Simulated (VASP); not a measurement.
# CdSe (Cadmoselite) with r2SCAN + rVV10: from relaxation to properties, part 4 of 8

Aim: relax CdSe (Cadmoselite) with r2SCAN + rVV10, compute its properties on that cell and hold them against experiment. The start is a cell from a database of measured crystal structures.

VASP 6.6.1, plane waves and PAW; the level of theory is named at each step.

So far, gap on the k-mesh (eV): step 3 (full relaxation (r2SCAN + rVV10)) 1.07; step 4 (second relaxation) 1.07. The relaxed cell has a = 4.316, c = 7.045 Å (conventional setting).

The database entry behind the starting cell differs from later determinations by our own check (inner coordinate of an old entry), so it need not match the best structure at ambient conditions.

## 6. Bands along the symmetry lines (r2SCAN + rVV10)

Level of this step: r2SCAN with rVV10; plane waves and PAW (Cd, Se) (VASP).

Levels along the symmetry lines show where the bands peak and cross; KPOINTS_OPT computes them in the converged potential.

Input file INCAR:

```
SYSTEM = CdSe
PREC = Accurate
ENCUT = 400
EDIFF = 1E-06
NELM = 100
ISMEAR = 0
SIGMA = 0.05
LREAL = .FALSE.
ALGO = Normal
METAGGA = R2SCAN
LUSE_VDW = .TRUE.
IVDW_NL = 2
BPARAM = 11.95
CPARAM = 0.0093
LASPH = .TRUE.
NBANDS = 32
LORBIT = 11
LWAVE = .FALSE.
LCHARG = .FALSE.
KPAR = 4
```

Input file POSCAR:

```
CdSe
1.0
    4.3156289234      0.0000000000      0.0000000000
   -2.1578144617      3.7374442810      0.0000000000
    0.0000000000      0.0000000000      7.0446329691
Cd Se
2 2
Direct
    0.3333333333      0.6666666667      0.0046907969
    0.6666666667      0.3333333333      0.5046907969
    0.3333333333      0.6666666667      0.3803092031
    0.6666666667      0.3333333333      0.8803092031
```

Input file KPOINTS:

```
Automatic mesh
0
Gamma
6 6 3
0 0 0
```

Input file KPOINTS_OPT:

```
Line mode
16
Line-mode
Reciprocal
  0.00000000   0.00000000   0.00000000 GAMMA
  0.50000000   0.00000000   0.00000000 M

  0.50000000   0.00000000   0.00000000 M
  0.33333333   0.33333333   0.00000000 K

  0.33333333   0.33333333   0.00000000 K
  0.00000000   0.00000000   0.00000000 GAMMA

  0.00000000   0.00000000   0.00000000 GAMMA
  0.00000000   0.00000000   0.50000000 A

  0.00000000   0.00000000   0.50000000 A
  0.50000000   0.00000000   0.50000000 L

  0.50000000   0.00000000   0.50000000 L
  0.33333333   0.33333333   0.50000000 H

  0.33333333   0.33333333   0.50000000 H
  0.00000000   0.00000000   0.50000000 A

  0.50000000   0.00000000   0.50000000 L
  0.50000000   0.00000000   0.00000000 M

  0.33333333   0.33333333   0.00000000 K
  0.33333333   0.33333333   0.50000000 H
```

PAW data sets: Cd and Se (PBE family, release 64).

Run with:

```
> mpirun -np 4 vasp_std
```

The log of the run:

```text
[... set-up lines as in an earlier step ...]
 entering main loop
       N       E                     dE             d eps       ncg     rms          rms(c)
Total rVV10 correction in eV:      1.1451381    44.2282166
Total rVV10 correction in eV:      1.1451381    44.2282166
Total rVV10 correction in eV:      1.1451381    44.2282166
Total rVV10 correction in eV:      1.1451381    44.2282166
DAV:   1     0.142231943963E+03    0.14223E+03   -0.14788E+04   896   0.844E+02
DAV:   2    -0.704110373181E+02   -0.21264E+03   -0.20431E+03  1024   0.246E+02
DAV:   3    -0.803375795045E+02   -0.99265E+01   -0.98800E+01  1080   0.546E+01
DAV:   4    -0.803893134940E+02   -0.51734E-01   -0.51730E-01   976   0.393E+00
DAV:   5    -0.803896459341E+02   -0.33244E-03   -0.33244E-03  1096   0.282E-01    0.823E+00
Total rVV10 correction in eV:      1.1542293    44.2282163
Total rVV10 correction in eV:      1.1542293    44.2282163
Total rVV10 correction in eV:      1.1542293    44.2282163
Total rVV10 correction in eV:      1.1542293    44.2282163
DAV:   6    -0.706667948337E+02    0.97229E+01   -0.60156E+00   928   0.238E+01    0.106E+01
Total rVV10 correction in eV:      1.1588341    44.2282163
Total rVV10 correction in eV:      1.1588341    44.2282163
Total rVV10 correction in eV:      1.1588341    44.2282163
Total rVV10 correction in eV:      1.1588341    44.2282163
DAV:   7    -0.706205040883E+02    0.46291E-01   -0.40018E-01  1032   0.434E+00    0.791E+00
Total rVV10 correction in eV:      1.1731431    44.2282163
Total rVV10 correction in eV:      1.1731431    44.2282163
Total rVV10 correction in eV:      1.1731431    44.2282163
Total rVV10 correction in eV:      1.1731431    44.2282163
DAV:   8    -0.706282084206E+02   -0.77043E-02   -0.22143E-01   976   0.369E+00    0.171E+00
Total rVV10 correction in eV:      1.1793624    44.2282163
Total rVV10 correction in eV:      1.1793624    44.2282163
Total rVV10 correction in eV:      1.1793624    44.2282163
Total rVV10 correction in eV:      1.1793624    44.2282163
DAV:   9    -0.706336232797E+02   -0.54149E-02   -0.28656E-02  1080   0.957E-01    0.276E-01
Total rVV10 correction in eV:      1.1791932    44.2282163
Total rVV10 correction in eV:      1.1791932    44.2282163
Total rVV10 correction in eV:      1.1791932    44.2282163
Total rVV10 correction in eV:      1.1791932    44.2282163
DAV:  10    -0.706333712466E+02    0.25203E-03   -0.26815E-03  1016   0.340E-01    0.132E-01
Total rVV10 correction in eV:      1.1789172    44.2282163
Total rVV10 correction in eV:      1.1789172    44.2282163
Total rVV10 correction in eV:      1.1789172    44.2282163
Total rVV10 correction in eV:      1.1789172    44.2282163
DAV:  11    -0.706334086611E+02   -0.37414E-04   -0.10670E-03  1040   0.244E-01    0.547E-02
Total rVV10 correction in eV:      1.1788238    44.2282163
Total rVV10 correction in eV:      1.1788238    44.2282163
Total rVV10 correction in eV:      1.1788238    44.2282163
Total rVV10 correction in eV:      1.1788238    44.2282163
DAV:  12    -0.706334153321E+02   -0.66709E-05   -0.51837E-05  1024   0.622E-02    0.364E-02
Total rVV10 correction in eV:      1.1789401    44.2282163
Total rVV10 correction in eV:      1.1789401    44.2282163
Total rVV10 correction in eV:      1.1789401    44.2282163
Total rVV10 correction in eV:      1.1789401    44.2282163
DAV:  13    -0.706334131490E+02    0.21831E-05   -0.27131E-05  1048   0.412E-02    0.648E-03
Total rVV10 correction in eV:      1.1789639    44.2282163
Total rVV10 correction in eV:      1.1789639    44.2282163
Total rVV10 correction in eV:      1.1789639    44.2282163
Total rVV10 correction in eV:      1.1789639    44.2282163
DAV:  14    -0.706334145138E+02   -0.13649E-05   -0.28841E-06  1000   0.135E-02    0.472E-03
Total rVV10 correction in eV:      1.1789664    44.2282163
Total rVV10 correction in eV:      1.1789664    44.2282163
Total rVV10 correction in eV:      1.1789664    44.2282163
Total rVV10 correction in eV:      1.1789664    44.2282163
DAV:  15    -0.706334144453E+02    0.68575E-07   -0.11952E-07   536   0.219E-03
Total rVV10 correction in eV:      1.1789617    44.2282163
Total rVV10 correction in eV:      1.1789617    44.2282163
Total rVV10 correction in eV:      1.1789617    44.2282163
Total rVV10 correction in eV:      1.1789617    44.2282163
Total rVV10 correction in eV:      1.1789647    44.2282163
Total rVV10 correction in eV:      1.1789647    44.2282163
Total rVV10 correction in eV:      1.1789647    44.2282163
Total rVV10 correction in eV:      1.1789647    44.2282163
   1 F= -.70633414E+02 E0= -.70633414E+02  d E =-.409558E-12
 Start KPOINTS_OPT (optional k-point list driver)
k-point batch [1-14\144]
       N       E                     dE             ncg
DAV:   1     0.220549988900E+03   -0.51539E+04      912
DAV:   2    -0.276451623027E+04   -0.29851E+04     1024
DAV:   3    -0.290064963224E+04   -0.13613E+03     1072
DAV:   4    -0.290138563031E+04   -0.73600E+00      984
DAV:   5    -0.290139066349E+04   -0.50332E-02     1088
DAV:   6    -0.290139073720E+04   -0.73711E-04      968
DAV:   7    -0.290139073868E+04   -0.14799E-05      968
DAV:   8    -0.290139073874E+04   -0.58583E-07      672
[...]
k-point batch [141-144\144]
       N       E                     dE             ncg
DAV:   1     0.101853624489E+05   -0.38486E+04      256
DAV:   2     0.933675290624E+04   -0.84861E+03      296
DAV:   3     0.929921236237E+04   -0.37541E+02      320
DAV:   4     0.929903369912E+04   -0.17866E+00      296
DAV:   5     0.929903246073E+04   -0.12384E-02      320
DAV:   6     0.929903244358E+04   -0.17152E-04      288
DAV:   7     0.929903244328E+04   -0.29461E-06      280
```

Wall time 4.3 min (4 MPI ranks of AMD EPYC 7R43, shared host); peak memory 1.3 GiB.

OUTCAR, selected parts (step 6):

```text
   k-points           NKPTS =     14   k-points in BZ     NKDIM =     14   number of bands    NBANDS=     32

   NELECT =      36.0000    total number of electrons

 E-fermi :   0.7878

 k-point     1 :       0.0000    0.0000    0.0000
  band No.  band energies     occupation
    ...
     14      -0.2036      2.00000
     15      -0.2036      2.00000
     16       0.5084      2.00000
     17       0.5589      2.00000
     18       0.5589      2.00000
     19       1.6334      0.00000
     20       3.1836      0.00000
     21       6.9085      0.00000
     22       6.9085      0.00000
     23       7.2051      0.00000
    ...

  Total        0.0042340      0.0042340     -0.0086462      0.0000000      0.0000000      0.0000000
  in kB        0.0597016      0.0597016     -0.1219159      0.0000000      0.0000000      0.0000000
  external PRESSURE =      -0.0008376 kB  Pullay stress =       0.0000000 kB

 POSITION                                       TOTAL-FORCE (eV/Angst)
 -----------------------------------------------------------------------------------
     -0.00000      2.49163      0.03304         0.000000     -0.000000      0.002288
      2.15781      1.24581      3.55536        -0.000000      0.000000      0.002288
     -0.00000      2.49163      2.67914         0.000000      0.000000     -0.002288
      2.15781      1.24581      6.20146         0.000000      0.000000     -0.002288
 -----------------------------------------------------------------------------------
    total drift:                               -0.000000      0.000000      0.008005

  FREE ENERGIE OF THE ION-ELECTRON SYSTEM (eV)
  ---------------------------------------------------
  free  energy   TOTEN  =       -70.6334144453 eV

  energy  without entropy=      -70.6334144453  energy(sigma->0) =      -70.63341445

[... 9 parts as in an earlier step ...]

[... 7 further parts left out ...]
```

Spin-orbit coupling is off here; it would split degenerate levels, and it lifts a valence top of Se p states by about 0.1 eV.

This step gave:

```
SCF cycles                        : 15
bands                             : 32
Fermi energy                      : 0.7878 eV
pressure                          : -8.38e-5 GPa
least gap on mesh and path        : 1.075 eV
least direct gap on mesh and path : 1.075 eV
```

The electronic bands at the labelled points (eV, zero at the valence-band top; v1 is the highest filled band, c1 the lowest empty one):

```tsv
point	v4	v3	v2	v1	c1	c2	c3	c4
Γ	-0.76	-0.05	0.00	0.00	1.07	2.62	6.35	6.35
M	-2.67	-1.87	-1.34	-0.76	3.63	3.65	5.00	6.55
K	-3.09	-1.89	-1.89	-1.70	4.42	5.22	5.22	7.21
Γ	-0.76	-0.05	0.00	0.00	1.07	2.62	6.35	6.35
A	-0.40	-0.40	-0.40	-0.40	2.78	2.78	6.23	6.23
L	-1.37	-1.37	-1.35	-1.35	3.28	3.28	5.23	5.23
H	-2.47	-2.47	-1.13	-1.13	4.18	4.18	6.02	6.02
A	-0.40	-0.40	-0.40	-0.40	2.78	2.78	6.23	6.23
jump to L	-1.37	-1.37	-1.35	-1.35	3.28	3.28	5.23	5.23
M	-2.67	-1.87	-1.34	-0.76	3.63	3.65	5.00	6.55
jump to K	-3.09	-1.89	-1.89	-1.70	4.42	5.22	5.22	7.21
H	-2.47	-2.47	-1.13	-1.13	4.18	4.18	6.02	6.02
```

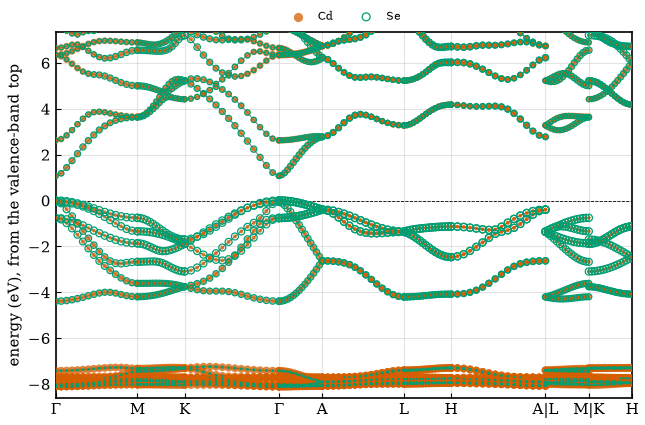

Electronic bands along the path; dots are coloured as in the legend, and their area grows with the weight.

The path finds the gap of the mesh within 0.02 eV, so the mesh comes close to both band edges.

## 7. Total and projected DOS (r2SCAN + rVV10)

Here the states are counted by energy and projected on the atoms. The mesh is finer than in the run before.

INCAR, as its differences from that of step 6:

```diff
@@ -5,3 +5,3 @@
 NELM = 100
-ISMEAR = 0
+ISMEAR = -5
 SIGMA = 0.05
@@ -20 +20,2 @@
 KPAR = 4
+NEDOS = 2001
```

POSCAR is that of step 6.

Input file KPOINTS:

```
Automatic mesh
0
Gamma
9 9 5
0 0 0
```

Run with:

```
> mpirun -np 4 vasp_std
```

The log of the run:

```text
[... set-up lines as in an earlier step ...]
 entering main loop
       N       E                     dE             d eps       ncg     rms          rms(c)
Total rVV10 correction in eV:      1.1451381    44.2282166
Total rVV10 correction in eV:      1.1451381    44.2282166
Total rVV10 correction in eV:      1.1451381    44.2282166
Total rVV10 correction in eV:      1.1451381    44.2282166
DAV:   1     0.147105658211E+03    0.14711E+03   -0.14729E+04  2312   0.842E+02
DAV:   2    -0.700745681026E+02   -0.21718E+03   -0.20840E+03  2648   0.248E+02
DAV:   3    -0.803391029452E+02   -0.10265E+02   -0.10215E+02  2768   0.558E+01
DAV:   4    -0.803938902357E+02   -0.54787E-01   -0.54779E-01  2512   0.405E+00
DAV:   5    -0.803942422621E+02   -0.35203E-03   -0.35203E-03  2856   0.290E-01    0.823E+00
Total rVV10 correction in eV:      1.1541360    44.2282163
Total rVV10 correction in eV:      1.1541360    44.2282163
Total rVV10 correction in eV:      1.1541360    44.2282163
Total rVV10 correction in eV:      1.1541360    44.2282163
DAV:   6    -0.706716744273E+02    0.97226E+01   -0.60040E+00  2352   0.238E+01    0.106E+01
Total rVV10 correction in eV:      1.1587064    44.2282163
Total rVV10 correction in eV:      1.1587064    44.2282163
Total rVV10 correction in eV:      1.1587064    44.2282163
Total rVV10 correction in eV:      1.1587064    44.2282163
DAV:   7    -0.706256877750E+02    0.45987E-01   -0.40136E-01  2664   0.435E+00    0.791E+00
Total rVV10 correction in eV:      1.1729176    44.2282163
Total rVV10 correction in eV:      1.1729176    44.2282163
Total rVV10 correction in eV:      1.1729176    44.2282163
Total rVV10 correction in eV:      1.1729176    44.2282163
DAV:   8    -0.706334687512E+02   -0.77810E-02   -0.22050E-01  2480   0.369E+00    0.172E+00
Total rVV10 correction in eV:      1.1791486    44.2282163
Total rVV10 correction in eV:      1.1791486    44.2282163
Total rVV10 correction in eV:      1.1791486    44.2282163
Total rVV10 correction in eV:      1.1791486    44.2282163
DAV:   9    -0.706388573480E+02   -0.53886E-02   -0.28990E-02  2760   0.965E-01    0.280E-01
Total rVV10 correction in eV:      1.1789586    44.2282163
Total rVV10 correction in eV:      1.1789586    44.2282163
Total rVV10 correction in eV:      1.1789586    44.2282163
Total rVV10 correction in eV:      1.1789586    44.2282163
DAV:  10    -0.706385850559E+02    0.27229E-03   -0.27029E-03  2552   0.341E-01    0.135E-01
Total rVV10 correction in eV:      1.1786602    44.2282163
Total rVV10 correction in eV:      1.1786602    44.2282163
Total rVV10 correction in eV:      1.1786602    44.2282163
Total rVV10 correction in eV:      1.1786602    44.2282163
DAV:  11    -0.706386136755E+02   -0.28620E-04   -0.11016E-03  2664   0.250E-01    0.552E-02
Total rVV10 correction in eV:      1.1785596    44.2282163
Total rVV10 correction in eV:      1.1785596    44.2282163
Total rVV10 correction in eV:      1.1785596    44.2282163
Total rVV10 correction in eV:      1.1785596    44.2282163
DAV:  12    -0.706386203801E+02   -0.67046E-05   -0.52826E-05  2720   0.622E-02    0.371E-02
Total rVV10 correction in eV:      1.1786655    44.2282163
Total rVV10 correction in eV:      1.1786655    44.2282163
Total rVV10 correction in eV:      1.1786655    44.2282163
Total rVV10 correction in eV:      1.1786655    44.2282163
DAV:  13    -0.706386184720E+02    0.19080E-05   -0.25195E-05  2624   0.399E-02    0.770E-03
Total rVV10 correction in eV:      1.1786926    44.2282163
Total rVV10 correction in eV:      1.1786926    44.2282163
Total rVV10 correction in eV:      1.1786926    44.2282163
Total rVV10 correction in eV:      1.1786926    44.2282163
DAV:  14    -0.706386198607E+02   -0.13886E-05   -0.37668E-06  2696   0.160E-02    0.474E-03
Total rVV10 correction in eV:      1.1786951    44.2282163
Total rVV10 correction in eV:      1.1786951    44.2282163
Total rVV10 correction in eV:      1.1786951    44.2282163
Total rVV10 correction in eV:      1.1786951    44.2282163
DAV:  15    -0.706386198209E+02    0.39798E-07   -0.14780E-07  1440   0.250E-03
Total rVV10 correction in eV:      1.1786889    44.2282163
Total rVV10 correction in eV:      1.1786889    44.2282163
Total rVV10 correction in eV:      1.1786889    44.2282163
Total rVV10 correction in eV:      1.1786889    44.2282163
Total rVV10 correction in eV:      1.1786926    44.2282163
Total rVV10 correction in eV:      1.1786926    44.2282163
Total rVV10 correction in eV:      1.1786926    44.2282163
Total rVV10 correction in eV:      1.1786926    44.2282163
   1 F= -.70638620E+02 E0= -.70638620E+02  d E =0.000000E+00
```

Elapsed: 2.4 min, on 4 MPI ranks; peak memory 1.4 GiB; 9.7 min of CPU time.

OUTCAR, selected parts (step 7):

```text
   k-points           NKPTS =     36   k-points in BZ     NKDIM =     36   number of bands    NBANDS=     32

   NELECT =      36.0000    total number of electrons

 E-fermi :   0.5613

 k-point     1 :       0.0000    0.0000    0.0000
  band No.  band energies     occupation
    ...
     14      -0.2055      2.00000
     15      -0.2055      2.00000
     16       0.5062      2.00000
     17       0.5568      2.00000
     18       0.5568      2.00000
     19       1.6324      0.00000
     20       3.1828      0.00000
     21       6.9079      0.00000
     22       6.9080      0.00000
     23       7.2044      0.00000
    ...

  Total       -0.0054039     -0.0054039     -0.0079178      0.0000000     -0.0000000      0.0000000
  in kB       -0.0761977     -0.0761977     -0.1116453      0.0000000     -0.0000000      0.0000000
  external PRESSURE =      -0.0880135 kB  Pullay stress =       0.0000000 kB

 POSITION                                       TOTAL-FORCE (eV/Angst)
 -----------------------------------------------------------------------------------
     -0.00000      2.49163      0.03304        -0.000000      0.000000      0.001398
      2.15781      1.24581      3.55536         0.000000      0.000000      0.001398
     -0.00000      2.49163      2.67914         0.000000     -0.000000     -0.001398
      2.15781      1.24581      6.20146         0.000000      0.000000     -0.001398
 -----------------------------------------------------------------------------------
    total drift:                               -0.000000      0.000000      0.007981

  FREE ENERGIE OF THE ION-ELECTRON SYSTEM (eV)
  ---------------------------------------------------
  free  energy   TOTEN  =       -70.6386198209 eV

  energy  without entropy=      -70.6386198209  energy(sigma->0) =      -70.63861982

[... 7 parts as in an earlier step ...]

[... 9 further parts left out ...]
```

This step gave:

| Quantity | Value |
| --- | --- |
| irreducible k-points | 36 |
| free energy (TOTEN) | -70.6386 eV |
| Fermi energy | 0.5613 eV |
| pressure | -0.008801 GPa |
| gap on the k-mesh | 1.076 eV |
| least direct gap on the k-mesh | 1.076 eV |

The density of states has structure finer than the step of the table below, so its rows give means over 1 eV, whole bins alone (the curve runs from -6.97 to 6.91 eV). Peaks (eV: height): total -4.0: 8.02, -1.4: 5.86, -1.1: 7.03, 6.8: 7.11; Se p -4.0: 2.28, -1.9: 1.62, -1.4: 2.55, -1.1: 3.25; Cd s -4.0: 1.62, 3.9: 0.689, 5.5: 0.413; Cd d -4.0: 0.192, -1.4: 0.313, -1.1: 0.422, 6.8: 0.196.

States under -7.0 eV and over 6.9 eV are left out, among them most of the Cd d (centred near -7.8 eV) states. The density of states by energy, zero at the valence-band top; means over each step; values in states/eV/cell:

```tsv
energy (eV)	total	Se p	Cd s	Cd d
-5	0	0	0	0
-4	2.67	0.754	0.507	0.0862
-3	1.36	0.423	0.141	0.0725
-2	3.07	1.20	0.0756	0.147
-1	4.35	2.00	0.0256	0.274
0	0.519	0.265	4.1e-4	0.0447
1	0.00209	2.7e-4	4.6e-4	0
2	0.0901	0.0149	0.0180	8.7e-4
3	1.04	0.133	0.201	0.0102
4	2.52	0.307	0.495	0.0430
5	1.81	0.243	0.183	0.0554
6	2.42	0.294	0.169	0.0681
```

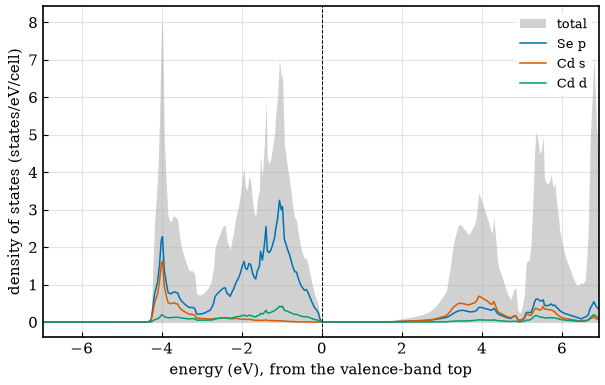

Density of states, plotted against energy.

The gap on this mesh is 1.08 eV. In the top eV of the valence band the largest shares in the PAW spheres are Se p 48 % and Cd d 7 %. The rest lies in smaller channels or between the spheres.

[end of part 4 of 8]

[Lines on the potential files, build, host, timing and source positions are cut from VASP's logs without a mark.]

[Logs are printed without paths, hosts, clocks, repeated set-up lines and the standing remarks that a program may print on its own settings, such as how far it seeks lower states.]

[Hosts, paths, dates, database ids (printed as entryN), source tags and the programs' standing remarks are cut or masked in the printed files.]

[A measured line is paired with the nearest computed mode of its activity, which favours agreement.]

[In band tables of VASP the shares of atoms and orbitals are scaled to a sum of 1 inside the atoms' spheres.]
